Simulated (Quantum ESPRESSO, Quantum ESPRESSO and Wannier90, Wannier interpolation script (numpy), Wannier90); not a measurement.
# Strain and the Hall conductivities of Ir

How sensitive is the Hall response of Ir to the lattice?

Program: Quantum ESPRESSO and Wannier90. Level of theory: PBE, plane waves, spinors with spin–orbit coupling; Wannier interpolation. Results are calculated unless marked as measured.

The database entry behind the starting cell differs from later determinations by our own check (0.1 to 0.3 % short, probably kX units), so it need not match the best structure at ambient conditions.

## Step 1: Starting point

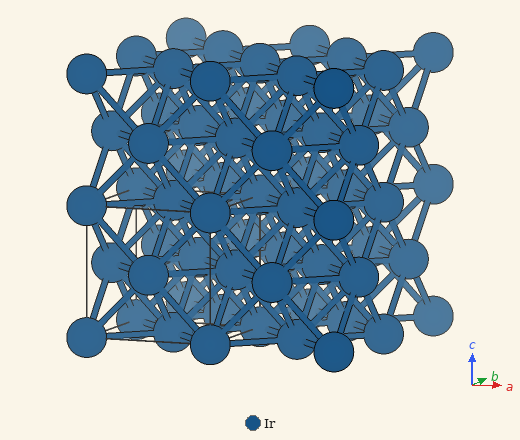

The cell as given, slightly off an axis (iridium blue). 2×2×2 cells are drawn. This picture shows the conventional cell, with its axes. Some periodic images of atoms are drawn too.

The cell is taken from the Crystallography Open Database. 

## Step 2: SCF on spinors, Quantum ESPRESSO

A spin Hall current needs spin–orbit coupling here, so the states are spinors from the start. The run fixes the density and the energy scale for the windows of the Wannier step.

Contents of scf.in:

```
&control
  calculation = 'scf', prefix = 'w', outdir = './tmp', pseudo_dir = './pseudo'
/
&system
  ibrav = 0, nat = 1, ntyp = 1
  ecutwfc = 58
  occupations = 'smearing', smearing = 'fd', degauss = 0.003675
  nbnd = 29
  noncolin = .true., lspinorb = .true.
/
&electrons
  conv_thr = 1e-09, mixing_beta = 0.4, mixing_mode = 'plain', electron_maxstep = 100
/
CELL_PARAMETERS angstrom
 0.00000000 1.91560000 1.91560000
 1.91560000 0.00000000 1.91560000
 1.91560000 1.91560000 0.00000000
ATOMIC_SPECIES
 Ir 1.0 Ir.upf
ATOMIC_POSITIONS crystal
 Ir 0.00000000 0.00000000 0.00000000
K_POINTS automatic
 9 9 9 0 0 0
```

Launch:

```console
$ OMP_NUM_THREADS=1 mpirun -n 8 pw.x -nk 8 -in scf.in > scf.out
```

Log:

```text
[excerpt: banner, timings and solver notes left out]
Program PWSCF v.7.5 starts
     bravais-lattice index     =            0
     lattice parameter (alat)  =       5.1194  a.u.
     unit-cell volume          =      94.8727 (a.u.)^3
     number of atoms/cell      =            1
     number of atomic types    =            1
     number of electrons       =        17.00
     number of Kohn-Sham states=           29
[...]
Called by electrons:
     Called by c_bands:
     Called by *egterg:
     Called by h_psi:
                                        0.00s GPU  (     169 calls)
     General routines
     Parallel routines
=------------------------------------------------------------------------------=
   JOB DONE.
=------------------------------------------------------------------------------=
=------------------------------------------------------------------------------=
   JOB DONE.
=------------------------------------------------------------------------------=
[key lines of the parts left out:]
!    total energy              =    -230.71653720 Ry
the Fermi energy is    26.1486 ev
convergence has been achieved in   7 iterations
```

It took 2.4 s on 8 MPI ranks of Intel Xeon 6975P-C (Granite Rapids), shared host; 18 s of CPU time.

Read from the output:

| Property | Result |
| --- | --- |
| Fermi energy | 26.15 eV |

The run, held to time reversal, converged; its Fermi energy lies at 26.15 eV on this program's zero.

## Step 3: Non-self-consistent run

This interface needs every point of a uniform mesh, without symmetry, and many empty states for the outer window.

Contents of nscf.in:

```
&control
  calculation = 'nscf', prefix = 'w', outdir = './tmp', pseudo_dir = './pseudo', verbosity = 'low'
/
&system
  ibrav = 0, nat = 1, ntyp = 1
  ecutwfc = 58
  occupations = 'smearing', smearing = 'fd', degauss = 0.003675
  nbnd = 46
  noncolin = .true., lspinorb = .true.
  nosym = .true., noinv = .true.
/
&electrons
  conv_thr = 1e-09, mixing_beta = 0.4, mixing_mode = 'plain', electron_maxstep = 100, diago_full_acc = .true.
/
CELL_PARAMETERS angstrom
 0.00000000 1.91560000 1.91560000
 1.91560000 0.00000000 1.91560000
 1.91560000 1.91560000 0.00000000
ATOMIC_SPECIES
 Ir 1.0 Ir.upf
ATOMIC_POSITIONS crystal
 Ir 0.00000000 0.00000000 0.00000000
K_POINTS crystal
216
 0.0000000000 0.0000000000 0.0000000000 0.00462963
 0.0000000000 0.0000000000 0.1666666667 0.00462963
 0.0000000000 0.0000000000 0.3333333333 0.00462963
 ... (the rest of the uniform mesh)
```

Launch:

```console
$ OMP_NUM_THREADS=1 mpirun -n 8 pw.x -nk 8 -in nscf.in > nscf.out
```

Log:

```text
[excerpt: banner, timings and solver notes left out]
[banner, memory and clock lines left out]
     bravais-lattice index     =            0
     lattice parameter (alat)  =       5.1194  a.u.
     unit-cell volume          =      94.8727 (a.u.)^3
     number of atoms/cell      =            1
     number of atomic types    =            1
     number of electrons       =        17.00
     number of Kohn-Sham states=           46
     kinetic-energy cutoff     =      58.0000  Ry
     charge density cutoff     =     232.0000  Ry
[...]
Dense  grid:     5769 G-vectors     FFT dimensions: (  25,  25,  25)
     The potential is recalculated from file :
     ./tmp/w.save/charge-density
     Starting wfcs are   20 randomized atomic wfcs +   26 random wfcs
     Band Structure Calculation
     End of band structure calculation
     Number of k-points >= 100: set verbosity='high' to print the bands.
     the Fermi energy is    25.7630 ev
     (compare with:    26.1486 eV, computed in scf)
     XML data file, pseudopotentials, collected wavefunctions
                                        0.00s GPU  (    1106 calls)
                                        0.00s GPU  (    1106 calls)
```

Run time: 15 s. Hardware: 8 MPI ranks; 1.9 min of CPU time.

## Step 4: The interface to Wannier90

Overlaps between neighbouring points give spreads and the position operator; the spin matrices serve the spin current.

Contents of pw2wan.in:

```
&inputpp
  outdir = './tmp', prefix = 'w', seedname = 'w'
  write_mmn = .true., write_amn = .true., write_spn = .true., spn_formatted = .true.
/
```

Launch:

```console
$ OMP_NUM_THREADS=1 mpirun -n 8 pw2wannier90.x -in pw2wan.in > pw2wannier90.out
```

Log:

```text
[excerpt: banner, timings and solver notes left out]
[banner, memory and clock lines left out]
     Reading nscf_save data
     ./tmp/w.save/
     IMPORTANT: XC functional enforced from input :
     Exchange-correlation= PBE
                           (   1   4   3   4   0   0   0)
     Any further DFT definition will be discarded
     Please, verify this is what you really want
     Reading collected, re-writing distributed wavefunctions
      Spin CASE ( non-collinear )
  Wannier mode is: standalone
  -----------------
  *** Reading nnkp
  -----------------
[...]
0.000000    0.000000    0.000000  1  1  1    1.000000
[... cut ...]
  *** Compute  A projections
  Number of local k points =      216
  AMN calculated
  ---------------
  *** Compute  M
  ---------------
  Number of local k points =      216
  MMN calculated
  ------------------
  *** Compute  Spin
  ------------------
  Number of local k points =      216
  SPIN calculated
  *** Orbital terms are not computed
  *** SHC terms are not computed
  ----------------
  *** Write bands
  ----------------
  *** Plot info is not printed
  *** Parity info is not printed
  ------------
  *** Stop pp
  ------------
     Internal routines:
     Internal routines:
```

It took 6.7 s on 8 MPI ranks.

## Step 5: Wannier90

The subspace is chosen for smoothness across the zone with the frozen states kept; with no localisation steps the functions are the projections of the trial orbitals on that subspace.

Contents of w.win:

```
num_wann = 18
num_bands = 38
exclude_bands = 1-8
dis_win_max = 69.41
dis_froz_max = 29.15
dis_num_iter = 100
dis_conv_tol = 1e-7
dis_mix_ratio = 0.8
num_iter = 0
conv_tol = 1e-6
conv_window = 4
num_print_cycles = 50
guiding_centres = true
spinors = true
spn_formatted = true
write_u_matrices = true
begin projections
f=0.000000,0.000000,0.000000:s;p;d
end projections
begin unit_cell_cart
ang
 0.00000000 1.91560000 1.91560000
 1.91560000 0.00000000 1.91560000
 1.91560000 1.91560000 0.00000000
end unit_cell_cart
begin atoms_frac
Ir 0.00000000 0.00000000 0.00000000
end atoms_frac
mp_grid = 6 6 6
begin kpoints
 0.0000000000 0.0000000000 0.0000000000
 0.0000000000 0.0000000000 0.1666666667
 0.0000000000 0.0000000000 0.3333333333
 ... (the rest of the uniform mesh)
end kpoints
```

Launch:

```console
$ OMP_NUM_THREADS=1 mpirun -n 8 wannier90.x w > wannier90.out
```

Log:

```text
[excerpt: banners, tables of k-points and intermediate centres left out]
                                    SYSTEM
                                    ------
                              Lattice Vectors (Ang)
                    a_1     0.000000   1.915600   1.915600
                    a_2     1.915600   0.000000   1.915600
                    a_3     1.915600   1.915600   0.000000
                   Unit Cell Volume:      14.05868  (Ang^3)
                        Reciprocal-Space Vectors (Ang^-1)
                    b_1    -1.640005   1.640005   1.640005
[...]
 All done: wannier90 exiting
```

Numbers from this step:

- gauge-invariant spread: 14.66 Å²
- diagonal spread: 0.003193 Å²
- off-diagonal spread: 10.53 Å²
- total spread: 25.19 Å²

Interpolated by postw90 (geninterp) along a path through the zone, the model misses the run's bands near the Fermi energy by 13 meV r.m.s. (95 meV at most).

## Step 6: Interpolation on dense meshes

Now the model is summed over the zone. Several meshes show the convergence; the finer ones use the symmetry of the state to skip equivalent points.

A script takes Wannier90's subspace and gauge as they are, with no iterations of its own, and reads the exact spin matrices. Pairs of states closer than 0.02 eV are damped in the spin and orbital sums (the key broadening serves the optics alone). Meshes are rounded to multiples of the Wannier mesh, and the results are averaged over the point group, which imposes its zeros and equalities. 

Contents of berry.in:

```
seed = w
model = wannier90
reduce_mesh = true
fermi_energy = 26.14859
temperature = 300
threads = 8
electrons = 9
meshes = 42 42 42  96 96 96  144 144 144
outer_window = 14.75 69.41
frozen_window = 14.75 29.15
broadening = 0.05
```

Launch:

```console
$ python berry.py berry.in
```

Log:

```text
Wannier interpolation of Berry-phase quantities

 bands 38, functions 18, k-points 216 (6 6 6), neighbours 8
 states in the outer window: 32 to 36; frozen: 10 to 12
 subspace: Omega_I = 14.6599 A^2 [...]; least singular value of the projections 8.85e-02; [...]; share on the trial orbitals 0.9891
 total spread 25.1916 A^2
   n      centre (A)                     spread (A^2)
   1    0.0000    0.0000    0.0000     1.9296
   2    0.0000    0.0000    0.0000     1.9296
   3    0.0000    0.0000    0.0000     2.1264
   4    0.0000    0.0000    0.0000     2.1264
   5    0.0000    0.0000    0.0000     2.1265
   6    0.0000    0.0000    0.0000     2.1265
[...]
sums are averaged over 96 operations of the point group (48 with time reversal)
 Fermi level of the model for 9 electrons at 300 K: 26.1836 eV (+35 meV from the typed one)
 model ready after 2 s

 anomalous Hall conductivity at the Fermi level (S/cm)
   mesh            T = 0: yz          zx          xy    |  T: yz          zx          xy       seconds   points summed
   42   42   42          0.0         0.0         0.0  |         0.0         0.0         0.0       4.3     74088
   96   96   96          0.0         0.0         0.0  |         0.0         0.0         0.0       1.9     31320
  144  144  144          0.0         0.0         0.0  |         0.0         0.0         0.0       5.2     89208
 mesh 42 42 42: spin Hall z:xy x:yz y:zx     283.1     283.1     283.1; orbital    4947.6    4947.6    4947.6; Nernst   0.000   0.000   0.000
 mesh 96 96 96: spin Hall z:xy x:yz y:zx     283.3     283.3     283.3; orbital    4945.0    4945.0    4945.0; Nernst   0.000   0.000   0.000
 mesh 144 144 144: spin Hall z:xy x:yz y:zx     285.5     285.5     285.5; orbital    4942.2    4942.2    4942.2; Nernst   0.000   0.000   0.000
 largest part removed by the averaging on the shifted mesh 42 42 42 (noise of model and mesh): ahc 0, shc 9, ohc 15

 at the Fermi level, T = 300 K: states below 9.000, density of states 0.894 /eV a cell
[...]
plasma energies xx yy zz (eV):   10.015   10.015   10.015
[...]
spin Hall conductivity ((hbar/e) S/cm); rows current, columns field
   x         0.0        0.0        0.0
             0.0        0.0      285.5
             0.0     -285.5        0.0
   y         0.0        0.0     -285.5
             0.0        0.0        0.0
           285.5        0.0        0.0
   z         0.0      285.5        0.0
          -285.5        0.0        0.0
             0.0        0.0        0.0
 orbital (atom-centred) Hall conductivity ((hbar/e) S/cm); rows current, columns field
   x         0.0        0.0        0.0
             0.0        0.0     4942.2
             0.0    -4942.2        0.0
   y         0.0        0.0    -4942.2
             0.0        0.0        0.0
          4942.2        0.0        0.0
   z         0.0     4942.2        0.0
         -4942.2        0.0        0.0
             0.0        0.0        0.0
[...]
done after 14 s
```

Elapsed: 14 s, on 8 threads; peak memory 0.27 GiB; 98 s of CPU time.

Counting electrons on the dense mesh moves the Fermi energy by +35 meV from the typed one; the mesh and smearing of the self-consistent run and the miss of the model all enter. All sums of the script use the moved value.

The model follows the run's bands within 1.5 eV of the Fermi energy to 13 meV r.m.s. and 95 meV at worst, inside the 50 and 400 meV that were set as limits.

On the meshes from coarse to fine the spin Hall component z:xy at 300 K reads 283, 283 and 286 (hbar/e) S/cm. The last step changes it by under 1 %, so at the Fermi energy the sum has settled for this model.

T = 300 K, mesh [144, 144, 144]. Spin Hall conductivity, z:xy = x:yz = y:zx against shift of the Fermi energy, zero at the neutral filling:

```csv
shift of the Fermi energy (eV),"spin Hall conductivity, z:xy = x:yz = y:zx ((hbar/e) S/cm)"
-1.4,-587
-1.2,-705
-1.0,-470
-0.8,-329
-0.6,-212
-0.4,-80.9
-0.2,79.1
0.0,286
0.2,546
0.4,827
0.6,1144
0.8,1723
1.0,1982
1.2,1858
1.4,1599
```

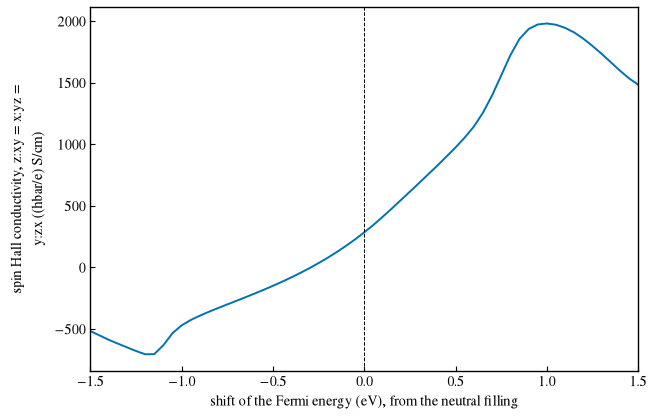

Spin Hall conductivity, z:xy = x:yz = y:zx, plotted against shift of the Fermi energy.

## Step 7: SCF on spinors, Quantum ESPRESSO

The cell is changed (axial strain -0.040, counted from the unstrained cell), and the chain is run anew.

The cell differs from the one that the last finished run ended in (a 2.709 → 2.684 Å, b 2.709 → 2.684 Å, c 2.709 → 2.765 Å, α 60.0 → 59.0°, β 60.0 → 59.0°, γ 60.0 → 62.0°).

Edit scf.in of step 2 so:

```diff
@@ -14,5 +14,5 @@
 CELL_PARAMETERS angstrom
- 0.00000000 1.91560000 1.91560000
- 1.91560000 0.00000000 1.91560000
- 1.91560000 1.91560000 0.00000000
+ 0.00000000 1.95510106 1.83897600
+ 1.95510106 0.00000000 1.83897600
+ 1.95510106 1.95510106 0.00000000
 ATOMIC_SPECIES
```

Launch:

```console
$ OMP_NUM_THREADS=1 mpirun -n 8 pw.x -nk 8 -in scf.in > scf.out
```

Log:

```text
[excerpt: banner, timings and solver notes left out]
[banner, memory and clock lines left out]
     bravais-lattice index     =            0
     lattice parameter (alat)  =       5.0722  a.u.
     unit-cell volume          =      94.8727 (a.u.)^3
     number of atoms/cell      =            1
     number of atomic types    =            1
     number of electrons       =        17.00
     number of Kohn-Sham states=           29
[...]
The total energy is F=E-TS. E is the sum of the following terms:
     one-electron contribution =     -32.82726405 Ry
     hartree contribution      =      29.00561989 Ry
     xc contribution           =     -43.88181785 Ry
     ewald contribution        =    -183.00960865 Ry
     convergence has been achieved in   8 iterations
     XML data file, charge density, pseudopotentials, collected wavefunctions
                                        0.00s GPU  (     349 calls)
                                        0.00s GPU  (     349 calls)
[key lines of the parts left out:]
!    total energy              =    -230.71330421 Ry
the Fermi energy is    26.1411 ev
```

The job ended after 4.2 s (8 MPI ranks).

This step gave:

| Item | Value |
| --- | --- |
| Fermi energy | 26.14 eV |

The run, held to time reversal, converged; its Fermi energy lies at 26.14 eV on this program's zero.

## Step 8: Wannier90

Wannier90 is run for this member, with no localisation steps.

Edit w.win of step 5 so:

```diff
@@ -4,3 +4,3 @@
 dis_win_max = 69.41
-dis_froz_max = 29.15
+dis_froz_max = 29.14
 dis_num_iter = 100
@@ -21,5 +21,5 @@
 ang
- 0.00000000 1.91560000 1.91560000
- 1.91560000 0.00000000 1.91560000
- 1.91560000 1.91560000 0.00000000
+ 0.00000000 1.95510106 1.83897600
+ 1.95510106 0.00000000 1.83897600
+ 1.95510106 1.95510106 0.00000000
 end unit_cell_cart
```

Launch:

```console
$ OMP_NUM_THREADS=1 mpirun -n 8 wannier90.x w > wannier90.out
```

Log:

```text
[excerpt: banners, tables of k-points and intermediate centres left out]
                                    SYSTEM
                                    ------
                              Lattice Vectors (Ang)
                    a_1     0.000000   1.955101   1.838976
                    a_2     1.955101   0.000000   1.838976
                    a_3     1.955101   1.955101   0.000000
                   Unit Cell Volume:      14.05868  (Ang^3)
                        Reciprocal-Space Vectors (Ang^-1)
                    b_1    -1.606870   1.606870   1.708338
[...]
 All done: wannier90 exiting
```

This step gave:

* gauge-invariant spread: 14.56 Å²
* diagonal spread: 0.002473 Å²
* off-diagonal spread: 10.42 Å²
* total spread: 24.98 Å²

Interpolated by postw90 (geninterp) along a path through the zone, the model misses the run's bands near the Fermi energy by 16 meV r.m.s. (106 meV at most).

[end of part 1 of 2]

[Logs and program files are shortened in this print: banners, set-up blocks, solver, clock and traceback lines can be left out without a mark of their own.]

[Logs are printed without paths, hosts, clocks, repeated set-up lines and the standing remarks that a program may print on its own settings, such as how far it seeks lower states.]

[Hosts, paths, dates, database ids (printed as entryN), source tags and the programs' standing remarks are cut or masked in the printed files.]

[Where a cell is said to come from a database of computed structures, the database is the Materials Project.]

[Lattice constants of own cells that a recipe calls measured were typed without a cited source.]
